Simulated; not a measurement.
# Al2O3 (Corundum): a point defect seen from the nuclei (Sb on an O site)

How do the nuclei near a point defect see it? The defect is Sb on an O site in Al2O3 (Corundum) (cell charge 0), first unrelaxed. The cell is a supercell built from a refined structure from the COD. Planned: a relaxation, then r2SCAN.

Computed with an electronic-structure code (DFT, PBE, plane-wave PAW, default files, scalar-relativistic, as far as a step names no other, unless a step's input says otherwise).

1 further run of the same task is left out (it didn't finish).

## Step 1: The system as given

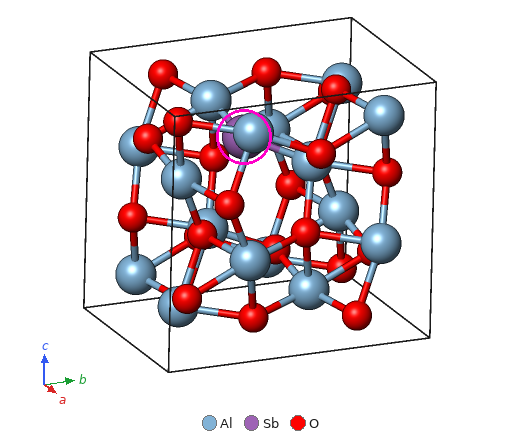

Start, viewed slightly off an axis; aluminium light blue, antimony purple, oxygen red. Atom 17 is ringed.

Coordinates:

```
Al Sb O
1.0
    -4.76050   -2.74848    4.33187
     4.76050   -2.74848    4.33187
     0.00000    5.49695    4.33187
Al Sb O
16 1 23
Direct
  0.35216 0.35216 0.35216
  0.85216 0.85216 0.35216
  0.85216 0.35216 0.85216
  0.35216 0.85216 0.85216
  0.14784 0.14784 0.14784
  0.64784 0.64784 0.14784
  0.64784 0.14784 0.64784
  0.14784 0.64784 0.64784
  0.64784 0.64784 0.64784
  0.14784 0.14784 0.64784
  0.14784 0.64784 0.14784
  0.64784 0.14784 0.14784
  0.85216 0.85216 0.85216
  0.35216 0.35216 0.85216
  0.35216 0.85216 0.35216
  0.85216 0.35216 0.35216
  0.58260 0.40711 0.76029
  0.09666 0.90334 0.75000
  0.09666 0.40334 0.25000
  0.59666 0.90334 0.25000
  0.75000 0.59666 0.40334
  0.25000 0.09666 0.40334
  0.25000 0.59666 0.90334
  0.75000 0.09666 0.90334
  0.40334 0.75000 0.59666
  0.90334 0.25000 0.59666
  0.90334 0.75000 0.09666
  0.40334 0.25000 0.09666
  0.40334 0.59666 0.25000
  0.90334 0.09666 0.25000
  0.90334 0.59666 0.75000
  0.40334 0.09666 0.75000
  0.25000 0.40334 0.59666
  0.75000 0.90334 0.59666
  0.75000 0.40334 0.09666
  0.25000 0.90334 0.09666
  0.59666 0.25000 0.40334
  0.09666 0.75000 0.40334
  0.09666 0.25000 0.90334
  0.59666 0.75000 0.90334
```

Atom 17 of the input is the impurity.

## Step 2: Relaxation of the positions

The input, input.yaml:

```yaml
crystal:
  lattice:
    - [-4.7605, -2.7484759565, 4.3318666667]
    - [4.7605, -2.7484759565, 4.3318666667]
    - [0.0, 5.4969519129, 4.3318666667]
  atoms:
    - { symbol: Al, position: [0.35216, 0.35216, 0.35216] }
    - { symbol: Al, position: [0.85216, 0.85216, 0.35216] }
    - { symbol: Al, position: [0.85216, 0.35216, 0.85216] }
    - { symbol: Al, position: [0.35216, 0.85216, 0.85216] }
    - { symbol: Al, position: [0.14784, 0.14784, 0.14784] }
    - { symbol: Al, position: [0.64784, 0.64784, 0.14784] }
    - { symbol: Al, position: [0.64784, 0.14784, 0.64784] }
    - { symbol: Al, position: [0.14784, 0.64784, 0.64784] }
    - { symbol: Al, position: [0.64784, 0.64784, 0.64784] }
    - { symbol: Al, position: [0.14784, 0.14784, 0.64784] }
    - { symbol: Al, position: [0.14784, 0.64784, 0.14784] }
    - { symbol: Al, position: [0.64784, 0.14784, 0.14784] }
    - { symbol: Al, position: [0.85216, 0.85216, 0.85216] }
    - { symbol: Al, position: [0.35216, 0.35216, 0.85216] }
    - { symbol: Al, position: [0.35216, 0.85216, 0.35216] }
    - { symbol: Al, position: [0.85216, 0.35216, 0.35216] }
    - { symbol: Sb, position: [0.5826023791, 0.4071067282, 0.7602908927], spin: 1.0 }
    - { symbol: O, position: [0.09666, 0.90334, 0.75] }
    - { symbol: O, position: [0.09666, 0.40334, 0.25] }
    - { symbol: O, position: [0.59666, 0.90334, 0.25] }
    - { symbol: O, position: [0.75, 0.59666, 0.40334] }
    - { symbol: O, position: [0.25, 0.09666, 0.40334] }
    - { symbol: O, position: [0.25, 0.59666, 0.90334] }
    - { symbol: O, position: [0.75, 0.09666, 0.90334] }
    - { symbol: O, position: [0.40334, 0.75, 0.59666] }
    - { symbol: O, position: [0.90334, 0.25, 0.59666] }
    - { symbol: O, position: [0.90334, 0.75, 0.09666] }
    - { symbol: O, position: [0.40334, 0.25, 0.09666] }
    - { symbol: O, position: [0.40334, 0.59666, 0.25] }
    - { symbol: O, position: [0.90334, 0.09666, 0.25] }
    - { symbol: O, position: [0.90334, 0.59666, 0.75] }
    - { symbol: O, position: [0.40334, 0.09666, 0.75] }
    - { symbol: O, position: [0.25, 0.40334, 0.59666] }
    - { symbol: O, position: [0.75, 0.90334, 0.59666] }
    - { symbol: O, position: [0.75, 0.40334, 0.09666] }
    - { symbol: O, position: [0.25, 0.90334, 0.09666] }
    - { symbol: O, position: [0.59666, 0.25, 0.40334] }
    - { symbol: O, position: [0.09666, 0.75, 0.40334] }
    - { symbol: O, position: [0.09666, 0.25, 0.90334] }
    - { symbol: O, position: [0.59666, 0.75, 0.90334] }
magnetization:
  spin_polarized: true
kpoints:
  mp_grid: { grid: [3, 3, 3] }
scf:
  occupations: { method: fermi_dirac, width: 0.01 }
hamiltonian:
  xc: pbe
  pseudopotentials: { kind: paw }
output:
  forces: true
  stress: true
  populations: true
  efg:
    quadrupole_moments_barn: { Al: 0.1466, Sb: -0.543, O: -0.02558 }
    contact_densities: true
relax:
  f_tol: 0.03
  max_steps: 40
```

Command:

```
> dft run input.yaml --threads 4 --pin off --max-ram 8192MiB --backend cpu --events-out ev --progress --plain --runs-dir out
```

Log:

```text
[... 1 line left out ...]
Warning: RAYON_NUM_THREADS=4 ignored (pool sized by the plan → 4); use --threads N
Sb: output.efg is read without spin–orbit coupling, which moves field gradients at and beside such atoms by some per cent and up to a factor of two; PAW files take it under magnetization.noncollinear and magnetization.spin_orbit
Engine: dft, aarch64-unknown-linux-gnu
Pseudopotentials: kind: paw
Pseudopotential: Al, paw, valence charge 3, recommended cutoff 420 eV (normal), Al.paw
Pseudopotential: Sb, paw, valence charge 15, recommended cutoff 420 eV (normal), Sb.paw
Pseudopotential: O, paw, valence charge 6, recommended cutoff 420 eV (normal), O.paw
Functional definition: PBE
  parameter kappa = 0.804
  parameter beta = 0.06672455060314922
  exchange = pbe_x(kappa = kappa, mu = beta*pi^2/3)
  correlation = pbe_c(beta = beta)
Crystal: 40 atoms, lattice volume = 340.072 Å³
Basis set: ecut = 420 eV, 6681 PW (Γ), exchange–correlation on 96×96×96 points (8 copies of the dense FFT grid, shifted against one another)
Bands: 141, of which v1, the nominal top of the filled ones, is band 101 counted from 1 (100 counted from 0)
Symmetry: 1 space group operations
Space group: P1 (ITA 1), of the structure as read, at distance tolerance 7.0e-5 Å
Magnetic group: BNS 1.1 (UNI 1), of the structure as read, at distance tolerance 7.0e-5 Å
k-points: 14 of 27 (time reversal used)
Non-local potential: Al, projectors of the file, l = 0: 2, l = 1: 2, l = 2: 1
Non-local potential: Sb, projectors of the file, l = 0: 2, l = 1: 2, l = 2: 2, l = 3: 2
Non-local potential: O, projectors of the file, l = 0: 2, l = 1: 2, l = 2: 1
PAW form: soft (Blöchl's): semilocal exchange-correlation on the pseudo side does not see the compensation charge
PAW one-centre angular grid: Al, 110 points (default); XC on 64 Gauss nodes
PAW one-centre angular grid: Sb, 590 points (default); XC on 64 Gauss nodes
PAW one-centre angular grid: O, 110 points (default); XC on 64 Gauss nodes
Initial density: superposition of atomic densities (chi_scale 0.1, normalization cell, long waves kept (reshape's long-wave potential 0.59 eV rms))
Starting moments: Σ|m| = 1 μB on 1 of 40 sites
Initial wavefunctions: pseudopotential atomic-orbital guess
Functional: x = pbe(κ = 0.804, μ = 0.2195149727645171), c = pbe(β = 0.06672455060314922)
SCF iter   1: F=—  HF=-28187.273299 eV  |F-HF|=—  |Δ(HF+E_count)|=         —  Δρ=6.42e-2 (↑5.64e-2 ↓6.42e-2)  dr2=6.86e1  dr2_m=7.85e-1  M=0.143 μB ∫|m|=0.153 μB  β_m=0.30  ethr=3.10e-3  ⟨swp⟩=7.8  Hψ=20078  notcnv=0  defer=586
preconditioner: auto → Kerker (q_TF=auto, 2.499 Å⁻¹)  [metal: Δε(μ)=0.007 eV  Ē_g=17.738 eV  σ=0.010 eV  W_gap=0.17  n_scr=86 (ndim 8)  ℏωp=27.8 eV  f_vac=0.000  D(μ)=29.06/eV (n_scr^D=358)]
spin=Collinear: Kerker preconditioning applied to the charge; magnetization (m = ρ↑ − ρ↓) channel mixes plain (no charge-response kernel on spin).
SCF iter   2: F=—  HF=-28177.347656 eV  |F-HF|=—  |Δ(HF+E_count)|=    9.93e0  Δρ=3.98e-2 (↑3.57e-2 ↓3.98e-2)  dr2=3.46e1  dr2_m=3.73e-1  M=0.621 μB ∫|m|=0.621 μB  β_m=0.30  ethr=3.10e-3  ⟨swp⟩=3.0  Hψ=7685  notcnv=0  defer=949
SCF iter   3: F=—  HF=-28169.619151 eV  |F-HF|=—  |Δ(HF+E_count)|=    7.73e0  Δρ=2.14e-2 (↑1.95e-2 ↓2.14e-2)  dr2=1.04e1  dr2_m=1.84e-1  M=0.798 μB ∫|m|=0.799 μB  β_m=0.30  ethr=3.10e-3  ⟨swp⟩=4.1  Hψ=6277  notcnv=0  defer=949
SCF iter   4: F=—  HF=-28167.718051 eV  |F-HF|=—  |Δ(HF+E_count)|=    1.90e0  Δρ=1.23e-2 (↑1.23e-2 ↓1.20e-2)  dr2=3.83e0  dr2_m=9.85e-2  M=0.904 μB ∫|m|=0.910 μB  β_m=0.30  ethr=3.10e-3  ⟨swp⟩=3.1  Hψ=4998  notcnv=0  defer=933
SCF iter   5: F=—  HF=-28166.786103 eV  |F-HF|=—  |Δ(HF+E_count)|=   9.32e-1  Δρ=7.92e-3 (↑7.92e-3 ↓6.51e-3)  dr2=8.19e-1  dr2_m=5.88e-2  M=0.999 μB ∫|m|=1.011 μB  β_m=0.30  ethr=1.91e-3  ⟨swp⟩=3.0  Hψ=4987  notcnv=0  defer=936
SCF iter   6: F=—  HF=-28166.632914 eV  |F-HF|=—  |Δ(HF+E_count)|=   1.53e-1  Δρ=4.97e-3 (↑4.97e-3 ↓4.81e-3)  dr2=3.17e-1  dr2_m=3.24e-2  M=1.000 μB ∫|m|=1.020 μB  β_m=0.30  ethr=4.08e-4  ⟨swp⟩=4.2  Hψ=7298  notcnv=0  defer=936
[... 94 lines left out ...]
  atom  23  O  V_zz =    -6.793787   η = 0.2078   by run symmetry: allowed   C_q = +4.2021 MHz
            electrostatic potential = -626.931796 V   contact ρ = 2154.930873 e/Å³   contact ρ_s (e/Å³): all electrons +0.072414, valence +0.090014
  atom  24  O  V_zz =    +4.042699   η = 0.7943   by run symmetry: allowed   C_q = -2.5005 MHz
            electrostatic potential = -626.919226 V   contact ρ = 2154.801053 e/Å³   contact ρ_s (e/Å³): all electrons -0.001500, valence +0.004173
  atom  25  O  V_zz =    -6.533050   η = 0.5424   by run symmetry: allowed   C_q = +4.0408 MHz
            electrostatic potential = -626.590996 V   contact ρ = 2154.767343 e/Å³   contact ρ_s (e/Å³): all electrons -0.017576, valence -0.016803
  atom  26  O  V_zz =    +4.102994   η = 0.8351   by run symmetry: allowed   C_q = -2.5378 MHz
            electrostatic potential = -626.993054 V   contact ρ = 2154.901061 e/Å³   contact ρ_s (e/Å³): all electrons +0.089079, valence +0.100612
  atom  27  O  V_zz =    +3.574099   η = 0.8759   by run symmetry: allowed   C_q = -2.2107 MHz
            electrostatic potential = -626.778149 V   contact ρ = 2154.190120 e/Å³   contact ρ_s (e/Å³): all electrons +0.004686, valence +0.005807
  atom  28  O  V_zz =    +4.041902   η = 0.8550   by run symmetry: allowed   C_q = -2.5000 MHz
            electrostatic potential = -626.538315 V   contact ρ = 2154.470552 e/Å³   contact ρ_s (e/Å³): all electrons +0.055069, valence +0.061229
  atom  29  O  V_zz =    -3.285149   η = 0.3898   by run symmetry: allowed   C_q = +2.0319 MHz
            electrostatic potential = -626.315102 V   contact ρ = 2154.744437 e/Å³   contact ρ_s (e/Å³): all electrons +0.018352, valence +0.020743
  atom  30  O  V_zz =    -4.278683   η = 0.4062   by run symmetry: allowed   C_q = +2.6465 MHz
            electrostatic potential = -626.358797 V   contact ρ = 2154.062502 e/Å³   contact ρ_s (e/Å³): all electrons +0.015538, valence +0.017524
  atom  31  O  V_zz =    -6.255949   η = 0.4895   by run symmetry: allowed   C_q = +3.8694 MHz
            electrostatic potential = -627.841626 V   contact ρ = 2154.855938 e/Å³   contact ρ_s (e/Å³): all electrons +0.310658, valence +0.350572
  atom  32  O  V_zz =    -3.499873   η = 0.7019   by run symmetry: allowed   C_q = +2.1647 MHz
            electrostatic potential = -626.766160 V   contact ρ = 2154.865487 e/Å³   contact ρ_s (e/Å³): all electrons +0.261642, valence +0.282823
  atom  33  O  V_zz =    -6.176055   η = 0.1617   by run symmetry: allowed   C_q = +3.8200 MHz
            electrostatic potential = -626.838628 V   contact ρ = 2154.889743 e/Å³   contact ρ_s (e/Å³): all electrons +0.148103, valence +0.177598
  atom  34  O  V_zz =    +4.010929   η = 0.0361   by run symmetry: allowed   C_q = -2.4808 MHz
            electrostatic potential = -626.007205 V   contact ρ = 2154.348414 e/Å³   contact ρ_s (e/Å³): all electrons +0.002033, valence +0.002504
  atom  35  O  V_zz =    -2.888911   η = 0.5184   by run symmetry: allowed   C_q = +1.7869 MHz
            electrostatic potential = -626.702668 V   contact ρ = 2155.037803 e/Å³   contact ρ_s (e/Å³): all electrons +0.482256, valence +0.526879
  atom  36  O  V_zz =    -3.774159   η = 0.5758   by run symmetry: allowed   C_q = +2.3344 MHz
            electrostatic potential = -626.377285 V   contact ρ = 2154.083566 e/Å³   contact ρ_s (e/Å³): all electrons +0.005519, valence +0.006069
  atom  37  O  V_zz =    -3.522677   η = 0.5665   by run symmetry: allowed   C_q = +2.1789 MHz
            electrostatic potential = -626.555087 V   contact ρ = 2155.130260 e/Å³   contact ρ_s (e/Å³): all electrons +0.655183, valence +0.709581
  atom  38  O  V_zz =    -2.951611   η = 0.7102   by run symmetry: allowed   C_q = +1.8256 MHz
            electrostatic potential = -626.351275 V   contact ρ = 2154.103151 e/Å³   contact ρ_s (e/Å³): all electrons -0.000049, valence +0.000354
  atom  39  O  V_zz =    -3.240600   η = 0.9465   by run symmetry: allowed   C_q = +2.0044 MHz
            electrostatic potential = -626.133395 V   contact ρ = 2153.975313 e/Å³   contact ρ_s (e/Å³): all electrons +0.004864, valence +0.005061
  atom  40  O  V_zz =    -4.322831   η = 0.8769   by run symmetry: allowed   C_q = +2.6738 MHz
            electrostatic potential = -627.059125 V   contact ρ = 2155.268448 e/Å³   contact ρ_s (e/Å³): all electrons +0.643455, valence +0.771747
--- Band table (eV; the first three rows and the last of 28) ---
[... 4 lines left out ...]
--- Relaxed structure (12 steps of the walk, 11 accepted, 0 SCFs on fresh bases) ---
  F+E_penalty+E_count = -28179.81996450 eV   max|allowed force component| = 2.820e-2 eV/Å
  atoms:
[... 40 lines left out ...]
--- Löwdin populations: 40 sites ---
  site symbol       q [e]    m [muB]
[... 40 lines left out ...]
  spilling = 0.008085 (of n_electrons = 201.000000)
```

Run time: 10 min. Hardware: 4 threads of Arm Neoverse V1, shared host; peak memory 2.1 GiB.

Step by step:

| step | energy change (eV) | largest force component (eV/Å) |
| --- | --- | --- |
| 1 | 0.0000 | 22.540 |
| 2 | -8.3040 | 8.055 |
| 3 | -12.1046 | 1.431 |
| 4 | -12.8799 | 0.378 |
| 5 | -12.9890 | 0.281 |
| 6 | -13.0198 | 0.351 |
| 7 | -13.0440 | 0.224 |
| 8 | -13.1748 | 0.329 |
| 9 (rejected) | -13.1520 | 0.446 |
| 10 | -13.2334 | 0.123 |
| 11 | -13.2394 | 0.028 |
| 12 | -13.2394 | 0.028 |

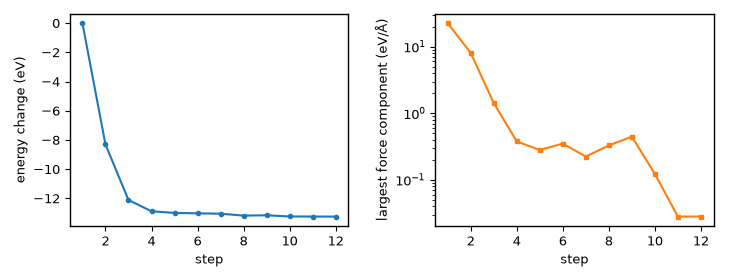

Energy and largest force component along the relaxation, rejected steps included.

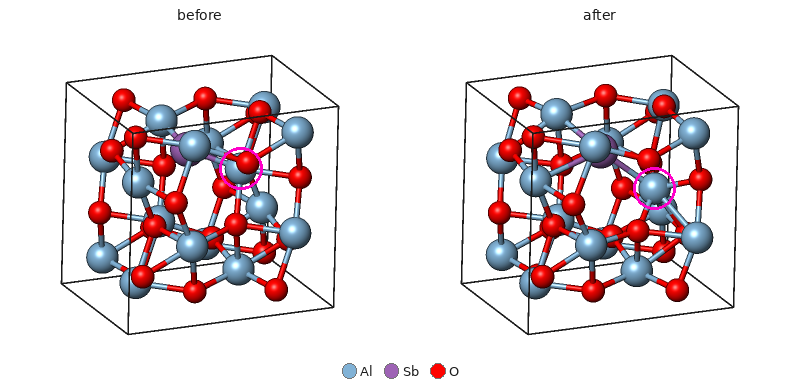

Before and after; atom 9 (Al), which moved most, is ringed, with its images.

Largest displacement: 1.014 Å (atom 9, Al); mean 0.147 Å.

State: gap on the mesh 0.55 eV, largest force 0.043 eV/Å, pressure 28.4 GPa, net moment 1.00 μB.

Like atoms gathered into sites: 11 of 40, those nearest the defect, the farthest of each element and the two largest gradients.

| site | atoms | distance from the defect (Å) | V_zz (10²¹ V/m²) | η | C_Q (MHz) | m (μB) | A_iso (MHz) |
| --- | --- | --- | --- | --- | --- | --- | --- |
| Sb | 17 | 0.00 | 70.7 | 0.22 | -928 (¹²¹Sb) | 0.15 | 470.6 (¹²¹Sb) |
| Al14 | 14 | 2.27 | -5.59 | 0.17 | -19.8 (²⁷Al) | 0.00 | -26.8 (²⁷Al) |
| Al9 | 9 | 2.29 | 3.89 | 0.28 | 13.8 (²⁷Al) | 0.00 | -16.5 (²⁷Al) |
| Al3 | 3 | 2.33 | -4.33 | 0.34 | -15.4 (²⁷Al) | 0.00 | 29.5 (²⁷Al) |
| Al7 | 7 | 2.48 | -1.43 | 0.46 | -5.08 (²⁷Al) | 0.02 | 176.3 (²⁷Al) |
| O40 | 40 | 2.55 | -4.32 | 0.88 | 2.67 (¹⁷O) | 0.08 | -57.8 (¹⁷O) |
| O31 | 31 | 2.63 | -6.26 | 0.49 | 3.87 (¹⁷O) | 0.03 | -27.9 (¹⁷O) |
| O23 | 23 | 2.75 | -6.79 | 0.21 | 4.20 (¹⁷O) | 0.01 | -6.5 (¹⁷O) |
| O25 | 25 | 2.80 | -6.53 | 0.54 | 4.04 (¹⁷O) | 0.00 | 1.6 (¹⁷O) |
| Al5 | 5 | 4.68 | 0.46 | 0.75 | 1.64 (²⁷Al) | 0.00 | 0.7 (²⁷Al) |
| O30 | 30 | 4.80 | -4.28 | 0.41 | 2.65 (¹⁷O) | 0.00 | -1.4 (¹⁷O) |

V_zz is the principal component of the electric field gradient with the largest magnitude, η = (V_xx − V_yy)/V_zz and C_Q = eQV_zz/h. Q values from Pyykkö, Mol. Phys. 116, 1328 (2018).

A_iso = (2μ₀/3) g_e μB g_N μN ρ_s(0)/(2S h), from the all-electron spin density at the nucleus.

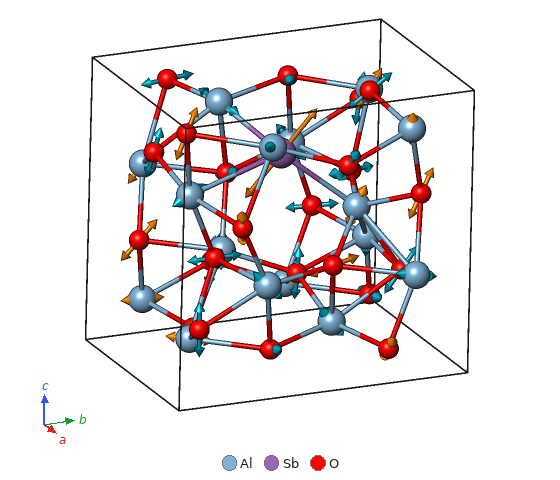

Double arrows mark the V_zz axes (orange positive, teal negative); their length grows with the root of |V_zz|.

(Part 1 of 2 ends here.)
